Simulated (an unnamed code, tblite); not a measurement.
# The cluster AlSi2+: which spin state is lowest

Is the singlet the ground state of the cluster AlSi2+? Other spin states are computed and compared level by level.

The runs use the unnamed code, Gaussian basis; as each input shows.

Levels to be run: triplet, relaxed (GFN1-xTB, GFN2-xTB, PBE0-D4/def2-TZVP, PBE-D4/def2-TZVP, r2SCAN-D4/def2-TZVP, BHLYP-D4/def2-TZVP, r2SCAN0-D4/def2-TZVP, ωB97M-V/def2-TZVP, LC-ωPBE/def2-TZVP, r2SCANh-D4/def2-TZVP, HF/STO-3G, CCSD(T)/def2-TZVPP, MP2/def2-TZVP, RPA/def2-TZVP); quintet, relaxed (GFN1-xTB, GFN2-xTB, PBE0-D4/def2-TZVP, PBE-D4/def2-TZVP, r2SCAN-D4/def2-TZVP, BHLYP-D4/def2-TZVP, r2SCAN0-D4/def2-TZVP, ωB97M-V/def2-TZVP, LC-ωPBE/def2-TZVP, r2SCANh-D4/def2-TZVP, HF/STO-3G, CCSD(T)/def2-TZVPP, MP2/def2-TZVP, RPA/def2-TZVP); broken-symmetry singlet, at the geometry of the singlet (PBE0-D4/def2-TZVP, PBE-D4/def2-TZVP, r2SCAN-D4/def2-TZVP); the singlet's energies come from earlier runs.

## 1. The geometry

The geometry is that of the singlet, from an earlier relaxation (PBE0-D4/def2-TZVP). At that level it is the lowest of the isomers that a small search found.

3 atoms, charge 1, spin multiplicity 1.

Atoms are counted from 1 here; the program's logs count them from 0.

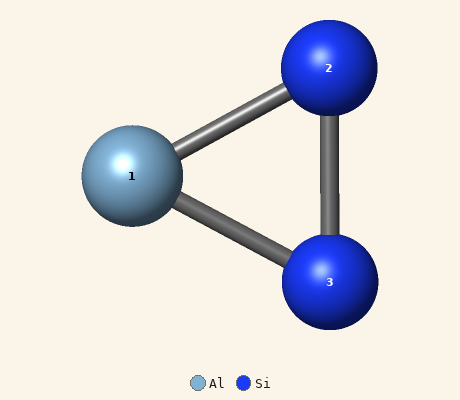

The geometry (aluminium light blue, silicon blue); atoms are numbered from 1 in the order of the file.

As a file:

```xyz
3
charge 1, multiplicity 1
Al   -0.6356    1.2238   -0.1304
Si    0.4979   -0.6369   -1.0458
Si    0.1377   -0.5869    1.1762
```

The ion is computed in the gas phase, without counter-ions or solvent.

## 2. Relaxing the triplet

Input file in.yaml:

```yaml
crystal:
  periodic: [false, false, false]
  atoms:
    - {symbol: Al, position_ang: [-0.635580, 1.223837, -0.130395]}
    - {symbol: Si, position_ang: [0.497862, -0.636920, -1.045769]}
    - {symbol: Si, position_ang: [0.137718, -0.586917, 1.176164]}
basis:
  gaussian: {orbitals: def2-TZVP}
total_charge: 1
magnetization: {spin_polarized: true, initial_magnetization: 2}
hamiltonian: {xc: pbe0, dispersion: d4}
scf: {lower_state_search: "off"}
output: {orbitals: {seedname: orbitals}}
relax: {f_tol: 0.02, max_steps: 100}
```

Run with:

```console
> dft run in.yaml --threads 4 --pin off --events-out ev --progress --plain --max-ram 3916MiB
```

What it wrote, cut to the lines that bear on the results:

```text
Functional definition: PBE0
  name "PBE0"
  cite "Adamo & Barone, J. Chem. Phys. 110, 6158 (1999) doi:10.1063/1.478522"
  cite "Perdew, Burke & Ernzerhof, Phys. Rev. Lett. 77, 3865 (1996) doi:10.1103/PhysRevLett.77.3865"
  parent pbe
[...]
815 factors; their error is unknown
[...]
mean field -22331.88152747 eV, -820.6815090414 hartree, gradient 2.8e-6 eV, S^2 2.018660; 0 other end points of the search recorded, 0 dependent functions left out
[...]
reference -22331.88155229 eV, -820.6815099537 hartree; 21, 19 occupied and 90, 92 virtual orbitals, 815 factors
[...]
relax step   7: F+E_penalty+E_count = -22332.52291265 eV  Δ(F+E_penalty+E_count) = -8.482e-4 eV  max|allowed force component| = 1.006e-2 eV/Å  Δτ_max = 0.0114 Å  (25 SCF iters, accepted)
Total energy: -22332.52293814 eV, -820.7050804488 hartree
Atom 0 at    -0.711510     1.370210    -0.146567 Å, force     0.005068    -0.010058     0.002108 eV/Å
Atom 1 at     0.527321    -0.708559    -0.986510 Å, force    -0.002042     0.004034    -0.000785 eV/Å
Atom 2 at     0.184189    -0.661651     1.133076 Å, force    -0.003026     0.006024    -0.001323 eV/Å
Dipole moment:    -0.175574     0.338043    -0.035906 e Å
Checks for a lower state left out: stability, starts, cluster_reference, orbital_swaps, neighbouring_geometries, increment
```

Run time: 10 s. Hardware: 4 threads of Arm Neoverse V1, shared host.

Step by step:

```csv
step,energy from step 1 (eV),largest force component (eV/Å)
1,0.0000,0.8695
2,-0.0865,1.6042
3,-0.1819,2.0194
4,-0.4447,1.0811
5,-0.4871,0.7585
6,-0.5385,0.0850
7,-0.5394,0.0101
```

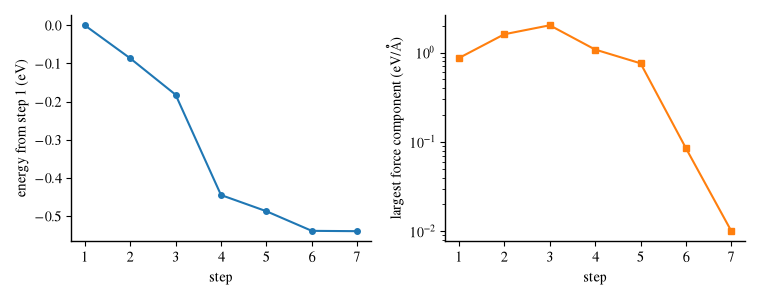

Energy and force, step by step.

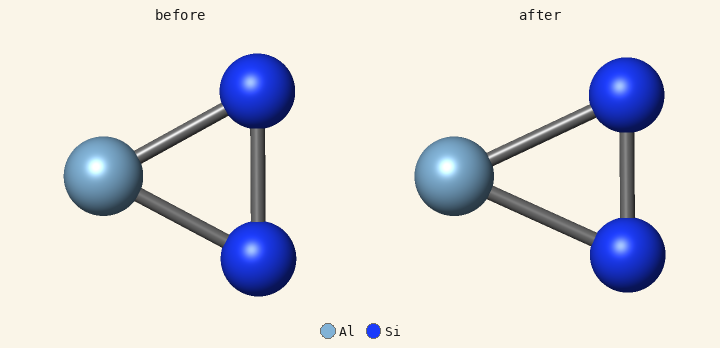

Before and after, at one scale.

Distances of close pairs at the start and the end, largest changes first:

```csv
bond,before (Å),after (Å),change (Å)
Al1–Si3,2.363,2.563,+0.200
Al1–Si2,2.363,2.562,+0.198
Si2–Si3,2.251,2.148,-0.104
```

## 3. Triplet, GFN1-xTB

Tight binding, by tblite at 300 K electronic temperature and without a spin-polarisation term:

```python
tblite.interface.Calculator('GFN1-xTB', numbers, positions, charge=1, uhf=2).singlepoint()
```

Energy -117.9140 eV.

## 4. Triplet, GFN2-xTB

Tight binding, by tblite at 300 K electronic temperature and without a spin-polarisation term:

```python
tblite.interface.Calculator('GFN2-xTB', numbers, positions, charge=1, uhf=2).singlepoint()
```

Energy -107.4974 eV.

## 5. Triplet, PBE0-D4/def2-TZVP

start.molden holds the orbitals of an earlier run on this state, given as this run's starting guess.

Input file in.yaml:

```yaml
crystal:
  periodic: [false, false, false]
  atoms:
    - {symbol: Al, position_ang: [-0.711510, 1.370210, -0.146567]}
    - {symbol: Si, position_ang: [0.527321, -0.708559, -0.986510]}
    - {symbol: Si, position_ang: [0.184189, -0.661651, 1.133076]}
basis:
  gaussian: {orbitals: def2-TZVP, initial_orbitals: start.molden}
total_charge: 1
magnetization: {spin_polarized: true, initial_magnetization: 2}
hamiltonian: {xc: pbe0, dispersion: d4}
output: {orbitals: {seedname: orbitals}}
```

Same command.

What it wrote, cut to the lines that bear on the results:

```text
Functional definition: PBE0
  name "PBE0"
  cite "Adamo & Barone, J. Chem. Phys. 110, 6158 (1999) doi:10.1063/1.478522"
  cite "Perdew, Burke & Ernzerhof, Phys. Rev. Lett. 77, 3865 (1996) doi:10.1103/PhysRevLett.77.3865"
  parent pbe
[...]
815 factors; their error is unknown
[...]
mean field -22332.42060479 eV, -820.7013197677 hartree, gradient 1.2e-5 eV, S^2 2.019637; 5 other end points of the search recorded, 0 dependent functions left out
reference -22332.42063028 eV, -820.7013207043 hartree; 21, 19 occupied and 90, 92 virtual orbitals, 815 factors
Total energy: -22332.52293814 eV, -820.7050804488 hartree
```

Run time: 3 s. Hardware: 4 threads of Arm Neoverse V1, shared host.

HOMO -11.58 eV, LUMO -9.21 eV (over both spins); ⟨S²⟩ 2.020 (pure: 2.00).

## 6. Triplet, PBE-D4/def2-TZVP

in.yaml: that of step 5 with these lines changed.

```diff
@@ -10,3 +10,4 @@
 magnetization: {spin_polarized: true, initial_magnetization: 2}
-hamiltonian: {xc: pbe0, dispersion: d4}
+hamiltonian: {xc: pbe, dispersion: d4}
+scf: {omitted_lower_state_checks: [starts]}
 output: {orbitals: {seedname: orbitals}}
```

Launched as before.

What it wrote, cut to the lines that bear on the results:

```text
Functional definition: PBE
  name "PBE"
  cite "Perdew, Burke & Ernzerhof, Phys. Rev. Lett. 77, 3865 (1996) doi:10.1103/PhysRevLett.77.3865"
  parent pbe
[...]
763 factors; their error is unknown
[...]
mean field -22330.72241816 eV, -820.6389125601 hartree, gradient 2.1e-5 eV, S^2 2.010230; 0 other end points of the search recorded, 0 dependent functions left out
reference -22330.72245205 eV, -820.6389138055 hartree; 21, 19 occupied and 90, 92 virtual orbitals, 763 factors
Total energy: -22330.84412433 eV, -820.6433851794 hartree
Checks for a lower state left out: starts
```

It took 1.3 s on 4 threads of Arm Neoverse V1, shared host.

HOMO -10.68 eV, LUMO -10.06 eV (over both spins); ⟨S²⟩ 2.010 (pure: 2.00).

## 7. Triplet, r2SCAN-D4/def2-TZVP

in.yaml: that of step 6 with these lines changed.

```diff
@@ -10,3 +10,3 @@
 magnetization: {spin_polarized: true, initial_magnetization: 2}
-hamiltonian: {xc: pbe, dispersion: d4}
+hamiltonian: {xc: r2scan, dispersion: d4}
 scf: {omitted_lower_state_checks: [starts]}
```

Launched as before.

What it wrote, cut to the lines that bear on the results:

```text
Functional definition: r2SCAN
  name "r2SCAN"
  cite "Furness, Kaplan, Ning, Perdew & Sun, J. Phys. Chem. Lett. 11, 8208 (2020) doi:10.1021/acs.jpclett.0c02405"
  cite "Furness, Kaplan, Ning, Perdew & Sun, J. Phys. Chem. Lett. 11, 9248 (2020) doi:10.1021/acs.jpclett.0c03077"
  parent r2scan
[...]
763 factors; their error is unknown
[...]
mean field -22339.86589343 eV, -820.9749290787 hartree, gradient 1.6e-5 eV, S^2 2.026122; 0 other end points of the search recorded, 0 dependent functions left out
reference -22339.86590817 eV, -820.9749296201 hartree; 21, 19 occupied and 90, 92 virtual orbitals, 763 factors
Total energy: -22339.88719688 eV, -820.9757119658 hartree
Checks for a lower state left out: starts
```

Run time: 3 s. Hardware: 4 threads of Arm Neoverse V1, shared host.

HOMO -10.96 eV, LUMO -9.78 eV (over both spins); ⟨S²⟩ 2.026 (pure: 2.00).

## 8. Triplet, BHLYP-D4/def2-TZVP

in.yaml: that of step 7 with these lines changed.

```diff
@@ -10,3 +10,3 @@
 magnetization: {spin_polarized: true, initial_magnetization: 2}
-hamiltonian: {xc: r2scan, dispersion: d4}
+hamiltonian: {xc: {name: BHLYP}, dispersion: d4}
 scf: {omitted_lower_state_checks: [starts]}
```

The command is unchanged.

What it wrote, cut to the lines that bear on the results:

```text
Functional definition: BHLYP
  name "BHLYP"
  cite "Becke, J. Chem. Phys. 98, 1372 (1993) doi:10.1063/1.464304"
  cite "Becke, Phys. Rev. A 38, 3098 (1988) doi:10.1103/PhysRevA.38.3098"
  cite "Lee, Yang & Parr, Phys. Rev. B 37, 785 (1988) doi:10.1103/PhysRevB.37.785"
[...]
848 factors; their error is unknown
[...]
mean field -22341.93015457 eV, -821.0507892761 hartree, gradient 8.7e-6 eV, S^2 2.025070; 0 other end points of the search recorded, 0 dependent functions left out
reference -22341.93028799 eV, -821.0507941793 hartree; 21, 19 occupied and 90, 92 virtual orbitals, 848 factors
Total energy: -22342.15526753 eV, -821.0590620248 hartree
Checks for a lower state left out: starts
```

Run time: 3.4 s. Hardware: 4 threads of Arm Neoverse V1, shared host.

HOMO -12.13 eV, LUMO -8.33 eV (over both spins); ⟨S²⟩ 2.025 (pure: 2.00).

## 9. Triplet, r2SCAN0-D4/def2-TZVP

in.yaml: that of step 8 with these lines changed.

```diff
@@ -10,3 +10,3 @@
 magnetization: {spin_polarized: true, initial_magnetization: 2}
-hamiltonian: {xc: {name: BHLYP}, dispersion: d4}
+hamiltonian: {xc: {name: r2SCAN0}, dispersion: d4}
 scf: {omitted_lower_state_checks: [starts]}
```

Same command.

What it wrote, cut to the lines that bear on the results:

```text
Functional definition: r2SCAN0
  name "r2SCAN0"
  cite "Bursch, Neugebauer, Ehlert & Grimme, J. Chem. Phys. 156, 134105 (2022) doi:10.1063/5.0086040"
  cite "Furness, Kaplan, Ning, Perdew & Sun, J. Phys. Chem. Lett. 11, 8208 (2020) doi:10.1021/acs.jpclett.0c02405"
  cite "Furness, Kaplan, Ning, Perdew & Sun, J. Phys. Chem. Lett. 11, 9248 (2020) doi:10.1021/acs.jpclett.0c03077"
  parent r2scan
[...]
815 factors; their error is unknown
[...]
mean field -22339.40142126 eV, -820.9578600411 hartree, gradient 3.5e-6 eV, S^2 2.034110; 0 other end points of the search recorded, 0 dependent functions left out
reference -22339.40143271 eV, -820.9578604620 hartree; 21, 19 occupied and 90, 92 virtual orbitals, 815 factors
Total energy: -22339.43000119 eV, -820.9589103341 hartree
Checks for a lower state left out: starts
```

It took 7 s on 4 threads of Arm Neoverse V1, shared host.

From the report: HOMO -11.70 eV, LUMO -8.99 eV (over both spins); ⟨S²⟩ 2.034 (pure: 2.00).

## 10. Triplet, ωB97M-V/def2-TZVP

in.yaml: that of step 9 with these lines changed.

```diff
@@ -10,3 +10,3 @@
 magnetization: {spin_polarized: true, initial_magnetization: 2}
-hamiltonian: {xc: {name: r2SCAN0}, dispersion: d4}
+hamiltonian: {xc: {name: wB97M-V}}
 scf: {omitted_lower_state_checks: [starts]}
```

The command is unchanged.

What it wrote, cut to the lines that bear on the results:

```text
Functional definition: wB97M-V
  name "wB97M-V"
  cite "Mardirossian & Head-Gordon, J. Chem. Phys. 144, 214110 (2016) doi:10.1063/1.4952647"
  cite "Becke, J. Chem. Phys. 107, 8554 (1997) doi:10.1063/1.475007"
  cite "Vydrov & Van Voorhis, J. Chem. Phys. 133, 244103 (2010) doi:10.1063/1.3521275"
  # Of w^i u^j: cxij and so on, Table III.
[...]
  gx(w, u) = 1 - cx + cx01*u + cx10*w
[...]
763 factors; their error is unknown
167 factors; integrals over basis functions are off by at most 4.1e-5 eV
[...]
mean field -22340.64539756 eV, -821.0035753270 hartree, gradient 1.3e-5 eV, S^2 2.012277; 0 other end points of the search recorded, 0 dependent functions left out
reference -22340.64543427 eV, -821.0035766761 hartree; 21, 19 occupied and 90, 92 virtual orbitals, 763 factors
Total energy: -22340.64543427 eV, -821.0035766761 hartree
Checks for a lower state left out: starts
```

It took 13 s on 4 threads of Arm Neoverse V1, shared host.

HOMO -13.04 eV, LUMO -7.53 eV (over both spins); ⟨S²⟩ 2.012 (pure: 2.00).

## 11. Triplet, LC-ωPBE/def2-TZVP

in.yaml: that of step 10 with these lines changed.

```diff
@@ -10,3 +10,3 @@
 magnetization: {spin_polarized: true, initial_magnetization: 2}
-hamiltonian: {xc: {name: wB97M-V}}
+hamiltonian: {xc: {name: LC-wPBE}}
 scf: {omitted_lower_state_checks: [starts]}
```

The command is unchanged.

What it wrote, cut to the lines that bear on the results:

```text
Functional definition: LC-wPBE
  name "LC-wPBE"
  cite "Vydrov & Scuseria, J. Chem. Phys. 125, 234109 (2006) doi:10.1063/1.2409292"
  cite "Heyd & Scuseria, J. Chem. Phys. 120, 7274 (2004) doi:10.1063/1.1668634"
  cite "Ernzerhof & Perdew, J. Chem. Phys. 109, 3313 (1998) doi:10.1063/1.476928"
  cite "Perdew, Burke & Ernzerhof, Phys. Rev. Lett. 77, 3865 (1996) doi:10.1103/PhysRevLett.77.3865"
  parent pbe
[...]
763 factors; their error is unknown
287 factors; integrals over basis functions are off by at most 3.7e-5 eV
[...]
mean field -22333.44332666 eV, -820.7389041030 hartree, gradient 9.9e-6 eV, S^2 2.042768; 0 other end points of the search recorded, 0 dependent functions left out
reference -22333.44332666 eV, -820.7389041033 hartree; 21, 19 occupied and 90, 92 virtual orbitals, 763 factors
Total energy: -22333.44332666 eV, -820.7389041033 hartree
Checks for a lower state left out: starts
```

Run time: 3.3 s. Hardware: 4 threads of Arm Neoverse V1, shared host.

HOMO -13.83 eV, LUMO -7.01 eV (over both spins); ⟨S²⟩ 2.043 (pure: 2.00).

## 12. Triplet, r2SCANh-D4/def2-TZVP

in.yaml: that of step 11 with these lines changed.

```diff
@@ -10,3 +10,3 @@
 magnetization: {spin_polarized: true, initial_magnetization: 2}
-hamiltonian: {xc: {name: LC-wPBE}}
+hamiltonian: {xc: {name: r2SCANh}, dispersion: d4}
 scf: {omitted_lower_state_checks: [starts]}
```

The command is unchanged.

What it wrote, cut to the lines that bear on the results:

```text
Functional definition: r2SCANh
  name "r2SCANh"
  cite "Bursch, Neugebauer, Ehlert & Grimme, J. Chem. Phys. 156, 134105 (2022) doi:10.1063/5.0086040"
  cite "Furness, Kaplan, Ning, Perdew & Sun, J. Phys. Chem. Lett. 11, 8208 (2020) doi:10.1021/acs.jpclett.0c02405"
  cite "Furness, Kaplan, Ning, Perdew & Sun, J. Phys. Chem. Lett. 11, 9248 (2020) doi:10.1021/acs.jpclett.0c03077"
  parent r2scan
[...]
763 factors; their error is unknown
[...]
mean field -22339.67268170 eV, -820.9678286785 hartree, gradient 2.4e-5 eV, S^2 2.029260; 0 other end points of the search recorded, 0 dependent functions left out
reference -22339.67269512 eV, -820.9678291715 hartree; 21, 19 occupied and 90, 92 virtual orbitals, 763 factors
Total energy: -22339.69743181 eV, -820.9687382281 hartree
Checks for a lower state left out: starts
```

Run time: 3.9 s. Hardware: 4 threads of Arm Neoverse V1, shared host.

Report: HOMO -11.26 eV, LUMO -9.46 eV (over both spins); ⟨S²⟩ 2.029 (pure: 2.00).

## 13. Triplet, HF/STO-3G

in.yaml: that of step 12 with these lines changed.

```diff
@@ -7,6 +7,6 @@
 basis:
-  gaussian: {orbitals: def2-TZVP, initial_orbitals: start.molden}
+  gaussian: {orbitals: STO-3G}
 total_charge: 1
 magnetization: {spin_polarized: true, initial_magnetization: 2}
-hamiltonian: {xc: {name: r2SCANh}, dispersion: d4}
+hamiltonian: {xc: hf}
 scf: {omitted_lower_state_checks: [starts]}
```

Same command.

What it wrote, cut to the lines that bear on the results:

```text
Functional definition: HF
  name "HF"
  cite "Fock, Z. Phys. 61, 126 (1930) doi:10.1007/BF01340294"
  parent pbe
[...]
284 factors; integrals over basis functions are off by at most 6.6e-5 eV
[...]
mean field -22039.34723607 eV, -809.9310721194 hartree, gradient 3.6e-6 eV, S^2 2.368340; 1 other end points of the search recorded, 0 dependent functions left out
reference -22039.34723607 eV, -809.9310721194 hartree; 21, 19 occupied and 6, 8 virtual orbitals, 284 factors
Total energy: -22039.34723607 eV, -809.9310721194 hartree
Checks for a lower state left out: starts
```

Wall time 0.2 s (4 threads of Arm Neoverse V1, shared host).

From the report: HOMO -9.39 eV, LUMO -0.98 eV (over both spins); ⟨S²⟩ 2.368 (pure: 2.00); the next solution that the search met lies 0.025 eV higher. Doubts: spin contamination.

(Part 1 of 3 ends here.)
